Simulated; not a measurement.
# V_N in GaN (F-43m): charge-transition levels and formation energies

Charge states of V_N in GaN (F-43m), set against the band edges. Model: a cell of 54 host atoms with 1 N taken out.

Method: place-levels on r2SCAN runs: charge-transition levels and formation energies with image-charge correction and potential alignment at the atomic sites; PAW set soft_1.

## (1) Starting point

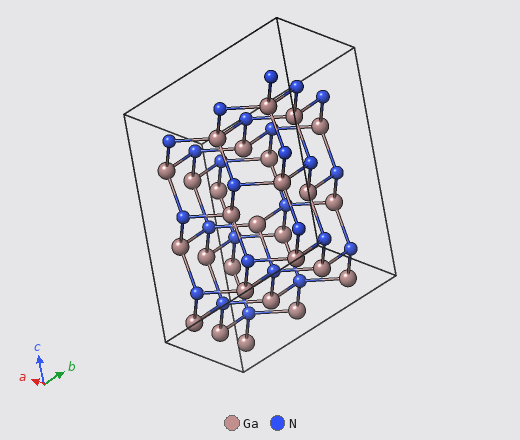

The starting structure, seen slightly off an axis (gallium pink, nitrogen blue).

The cell holds 53 atoms: 27 Ga and 26 N. Its edges and angles: a = 9.828 Å, b = 9.828 Å, c = 9.828 Å, α = 60.0°, β = 60.0°, γ = 60.0°. It derives from GaN (space group F-43m). Nearest the centre at fractional (0.417, 0.417, 0.417): Ga28 at 2.01 Å, Ga32 at 2.01 Å, Ga44 at 2.01 Å, Ga27 at 2.01 Å, N33 at 3.28 Å, N29 at 3.28 Å, N16 at 3.28 Å, N12 at 3.28 Å.

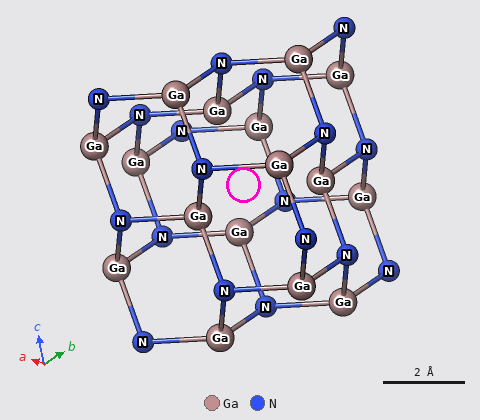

The atoms within 5 Å of the centre. A ring marks the centre wherever it is empty.

As a file:

```xyz
53
Lattice="0.0000 6.9497 6.9497 6.9497 0.0000 6.9497 6.9497 6.9497 0.0000" Properties=species:S:1:pos:R:3 pbc="T T T"
Ga    0.0000    0.0000    0.0000
N     1.1583    1.1583    1.1583
Ga    2.3166    2.3166    0.0000
N     3.4749    3.4749    1.1583
Ga    4.6331    4.6331    0.0000
N     5.7914    5.7914    1.1583
Ga    2.3166    0.0000    2.3166
N     3.4749    1.1583    3.4749
Ga    4.6331    2.3166    2.3166
N     5.7914    3.4749    3.4749
Ga    6.9497    4.6331    2.3166
N     8.1080    5.7914    3.4749
Ga    4.6331    0.0000    4.6331
N     5.7914    1.1583    5.7914
Ga    6.9497    2.3166    4.6331
N     8.1080    3.4749    5.7914
Ga    9.2663    4.6331    4.6331
N    10.4246    5.7914    5.7914
Ga    0.0000    2.3166    2.3166
N     1.1583    3.4749    3.4749
Ga    2.3166    4.6331    2.3166
N     3.4749    5.7914    3.4749
Ga    4.6331    6.9497    2.3166
N     5.7914    8.1080    3.4749
Ga    2.3166    2.3166    4.6331
N     3.4749    3.4749    5.7914
Ga    4.6331    4.6331    4.6331
Ga    6.9497    6.9497    4.6331
N     8.1080    8.1080    5.7914
Ga    4.6331    2.3166    6.9497
N     5.7914    3.4749    8.1080
Ga    6.9497    4.6331    6.9497
N     8.1080    5.7914    8.1080
Ga    9.2663    6.9497    6.9497
N    10.4246    8.1080    8.1080
Ga    0.0000    4.6331    4.6331
N     1.1583    5.7914    5.7914
Ga    2.3166    6.9497    4.6331
N     3.4749    8.1080    5.7914
Ga    4.6331    9.2663    4.6331
N     5.7914   10.4246    5.7914
Ga    2.3166    4.6331    6.9497
N     3.4749    5.7914    8.1080
Ga    4.6331    6.9497    6.9497
N     5.7914    8.1080    8.1080
Ga    6.9497    9.2663    6.9497
N     8.1080   10.4246    8.1080
Ga    4.6331    4.6331    9.2663
N     5.7914    5.7914   10.4246
Ga    6.9497    6.9497    9.2663
N     8.1080    8.1080   10.4246
Ga    9.2663    9.2663    9.2663
N    10.4246   10.4246   10.4246
```

Screening for the image-charge correction: ε∞ = 6.00, ε0 = 10.56, computed on the host (DFPT, PBEsol, on the r2SCAN cell), and a cell off the functional's own equilibrium shifts the ionic part.

The relaxed host is scaled by +3.0 % along all axes; the dielectric constants are those of the unstrained host.

The cell's shortest repeat is 9.8 Å.

## (2) The runs of each charge state

A transition level is the Fermi level at which two charge states cost the same, so each charge needs its own total energy, at its own relaxed structure.

Each atom starts 0.05 Å or so off its site in a random direction: a symmetric start keeps its symmetry, and would miss off-centre moves and Jahn–Teller distortions. Forces are taken on a 2×2×2 shifted mesh. The cell holds 1 electron more than the neutral one, with a uniform background that keeps it neutral on the whole.

The sampling was tested on the host first: at the k-points planned (1x1x1 shifted 0.25 0.25 0.25) its energy lies 0.065 eV an atom from the dense-mesh value, so the final energies take a denser sampling.

One state's input; the others differ in charge, spin, start and seed, and in occupations where the table says so.

qm1.relax/input.yaml

```yaml
crystal:
  lattice:
    - [0.0, 6.94970955, 6.94970955]
    - [6.94970955, 0.0, 6.94970955]
    - [6.94970955, 6.94970955, 0.0]
  atoms:
    - { symbol: Ga, position: [0.0, 0.0, 0.0] }
    - { symbol: "N", position: [0.08333333, 0.08333333, 0.08333333] }
    - { symbol: Ga, position: [0.0, 0.0, 0.33333333] }
    - { symbol: "N", position: [0.08333333, 0.08333333, 0.41666667] }
    - { symbol: Ga, position: [0.0, 0.0, 0.66666667] }
    - { symbol: "N", position: [0.08333333, 0.08333333, 0.75] }
    - { symbol: Ga, position: [0.0, 0.33333333, 0.0] }
    - { symbol: "N", position: [0.08333333, 0.41666667, 0.08333333] }
    - { symbol: Ga, position: [0.0, 0.33333333, 0.33333333] }
    - { symbol: "N", position: [0.08333333, 0.41666667, 0.41666667] }
    - { symbol: Ga, position: [0.0, 0.33333333, 0.66666667] }
    - { symbol: "N", position: [0.08333333, 0.41666667, 0.75] }
    - { symbol: Ga, position: [0.0, 0.66666667, 0.0] }
    - { symbol: "N", position: [0.08333333, 0.75, 0.08333333] }
    - { symbol: Ga, position: [0.0, 0.66666667, 0.33333333] }
    - { symbol: "N", position: [0.08333333, 0.75, 0.41666667] }
    - { symbol: Ga, position: [0.0, 0.66666667, 0.66666667] }
    - { symbol: "N", position: [0.08333333, 0.75, 0.75] }
    - { symbol: Ga, position: [0.33333333, 0.0, 0.0] }
    - { symbol: "N", position: [0.41666667, 0.08333333, 0.08333333] }
    - { symbol: Ga, position: [0.33333333, 0.0, 0.33333333] }
    - { symbol: "N", position: [0.41666667, 0.08333333, 0.41666667] }
    - { symbol: Ga, position: [0.33333333, 0.0, 0.66666667] }
    - { symbol: "N", position: [0.41666667, 0.08333333, 0.75] }
    - { symbol: Ga, position: [0.33333333, 0.33333333, 0.0] }
    - { symbol: "N", position: [0.41666667, 0.41666667, 0.08333333] }
    - { symbol: Ga, position: [0.33333333, 0.33333333, 0.33333333] }
    - { symbol: Ga, position: [0.33333333, 0.33333333, 0.66666667] }
    - { symbol: "N", position: [0.41666667, 0.41666667, 0.75] }
    - { symbol: Ga, position: [0.33333333, 0.66666667, 0.0] }
    - { symbol: "N", position: [0.41666667, 0.75, 0.08333333] }
    - { symbol: Ga, position: [0.33333333, 0.66666667, 0.33333333] }
    - { symbol: "N", position: [0.41666667, 0.75, 0.41666667] }
    - { symbol: Ga, position: [0.33333333, 0.66666667, 0.66666667] }
    - { symbol: "N", position: [0.41666667, 0.75, 0.75] }
    - { symbol: Ga, position: [0.66666667, 0.0, 0.0] }
    - { symbol: "N", position: [0.75, 0.08333333, 0.08333333] }
    - { symbol: Ga, position: [0.66666667, 0.0, 0.33333333] }
    - { symbol: "N", position: [0.75, 0.08333333, 0.41666667] }
    - { symbol: Ga, position: [0.66666667, 0.0, 0.66666667] }
    - { symbol: "N", position: [0.75, 0.08333333, 0.75] }
    - { symbol: Ga, position: [0.66666667, 0.33333333, 0.0] }
    - { symbol: "N", position: [0.75, 0.41666667, 0.08333333] }
    - { symbol: Ga, position: [0.66666667, 0.33333333, 0.33333333] }
    - { symbol: "N", position: [0.75, 0.41666667, 0.41666667] }
    - { symbol: Ga, position: [0.66666667, 0.33333333, 0.66666667] }
    - { symbol: "N", position: [0.75, 0.41666667, 0.75] }
    - { symbol: Ga, position: [0.66666667, 0.66666667, 0.0] }
    - { symbol: "N", position: [0.75, 0.75, 0.08333333] }
    - { symbol: Ga, position: [0.66666667, 0.66666667, 0.33333333] }
    - { symbol: "N", position: [0.75, 0.75, 0.41666667] }
    - { symbol: Ga, position: [0.66666667, 0.66666667, 0.66666667] }
    - { symbol: "N", position: [0.75, 0.75, 0.75] }
  host:
    repeats: [3, 3, 3]
    atoms:
      - { symbol: Ga, position: [0.0, 0.0, 0.0] }
      - { symbol: "N", position: [0.25, 0.25, 0.25] }
total_charge: -1
basis:
  ecutwfc: 500
  xc_grid: 2
hamiltonian:
  xc: r2scan
  pseudopotentials: { kind: paw, paw: { folder: soft_1 } }
kpoints:
  mp_grid: { grid: [2, 2, 2], shift: [0.5, 0.5, 0.5] }
scf:
  occupations: { method: fixed }
  max_iter: 60
output:
  forces: true
  charged_corrections:
    epsilon: 6.0
    static_epsilon: 10.56
    defect_position: [0.416667, 0.416667, 0.416667]
relax:
  f_tol: 0.02
  max_steps: 80
  random_displacement: { amplitude: 0.05, seed: 4252 }
checkpoint:
  write: "../qm1.relax.run"
  compress: false
  write_wavefunctions: true
  write_every: 100000
```

Command:

```
> dft run input.yaml --threads 4 --pin off --max-ram 15073MiB --backend cpu --events-out ev --progress --plain --runs-dir out
```

The run of this state that the levels use, under r2SCAN:

qm1.point/input.yaml

```yaml
crystal:
  checkpoint: "../qm1.relax.run"
  host: checkpoint
total_charge: -1
basis:
  ecutwfc: 500
  xc_grid: 2
hamiltonian:
  xc: r2scan
  pseudopotentials: { kind: paw, paw: { folder: soft_1 } }
kpoints:
  mp_grid: { grid: [2, 2, 2], shift: [0.5, 0.5, 0.5] }
scf:
  occupations: { method: fixed }
  max_iter: 60
output:
  forces: true
  eigenvalues: true
  charged_corrections:
    epsilon: 6.0
    static_epsilon: 10.56
    defect_position: [0.416667, 0.416667, 0.416667]
  eigenstates: { localisation: true }
  populations: true
  band_densities: [{ bands: [v1, v1] }, { bands: [c1, c1] }]
  write_density: true
  write_potential: true
  volumetric_format: npy
checkpoint:
  read: "../qm1.relax.run"
  write: "../qm1.point.run"
  compress: false
  write_wavefunctions: false
  write_every: 100000
```

Relaxations under r2SCAN at a 2×2×2 shifted mesh; times on 4 threads of Arm Neoverse V2, shared host:

| charge | moment (μB) | occupations | outcome | steps | largest displacement against the far atoms (Å) | time |
| --- | --- | --- | --- | --- | --- | --- |
| −1 | 0 | fixed | converged | 6 | 0.04 | 5.9 min |
| 0 | 1 | fixed | converged | 6 | 0.05 | 14 min |
| +1 | 0 | fixed | converged | 5 | 0.11 | 4.8 min |
| +2 | 1 | fixed | converged | 6 | 0.27 | 14 min |
| +3 | 0 | fixed | converged | 7 | 0.43 | 6.5 min |
| −1 | 2 | fixed | converged | 8 | 0.09 | 17 min |

Single points under r2SCAN at a 2×2×2 shifted mesh; times on 4 threads of Arm Neoverse V2, shared host:

| charge | moment (μB) | occupations | outcome | time |
| --- | --- | --- | --- | --- |
| −1 | 0 | fixed | converged | 54 s |
| 0 | 1 | fixed | converged | 1.8 min |
| +1 | 0 | fixed | converged | 51 s |
| +2 | 1 | fixed | converged | 1.8 min |
| +3 | 0 | fixed | converged | 52 s |
| −1 | 2 | fixed | converged | 2 min |

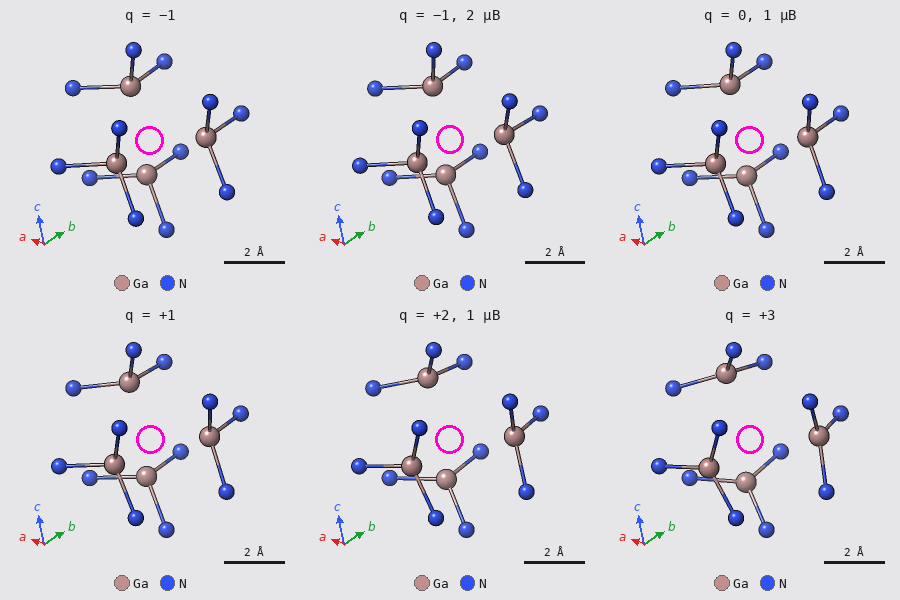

The structures near the centre after relaxation with r2SCAN, by charge. A ring marks the centre wherever it is empty.

Distances (Å) from the ideal centre to the nearest atoms after relaxation with r2SCAN:

| charge | moment (μB) | 1. | 2. | 3. | 4. | 5. | 6. |
| --- | --- | --- | --- | --- | --- | --- | --- |
| −1 | 0 | Ga 1.97 | Ga 1.97 | Ga 1.97 | Ga 1.99 | N 3.27 | N 3.27 |
| −1 | 2 | Ga 1.94 | Ga 1.95 | Ga 1.95 | Ga 1.98 | N 3.25 | N 3.25 |
| 0 | 1 | Ga 2.03 | Ga 2.03 | Ga 2.04 | Ga 2.06 | N 3.27 | N 3.28 |
| +1 | 0 | Ga 2.10 | Ga 2.10 | Ga 2.11 | Ga 2.11 | N 3.27 | N 3.27 |
| +2 | 1 | Ga 2.27 | Ga 2.27 | Ga 2.27 | Ga 2.28 | N 3.27 | N 3.28 |
| +3 | 0 | Ga 2.43 | Ga 2.43 | Ga 2.44 | Ga 2.44 | N 3.27 | N 3.27 |

[end of part 1 of 2]

[Logs are printed without paths, hosts, clocks, repeated set-up lines and the standing remarks that a program may print on its own settings, such as how far it seeks lower states.]

[Hosts, paths, dates, database ids (printed as entryN), source tags and the programs' standing remarks are cut or masked in the printed files.]

[Where a table of states has a column of steps, it counts the stored structures, which are thinned; the runs took as many ionic steps or more.]

[A defect's name tells the site on which it was built; relaxed atoms can leave that site.]

[For some hosts the program warned that the k-mesh of the response run may be too coarse for force constants and the static dielectric constant; such warnings are not shown here.]
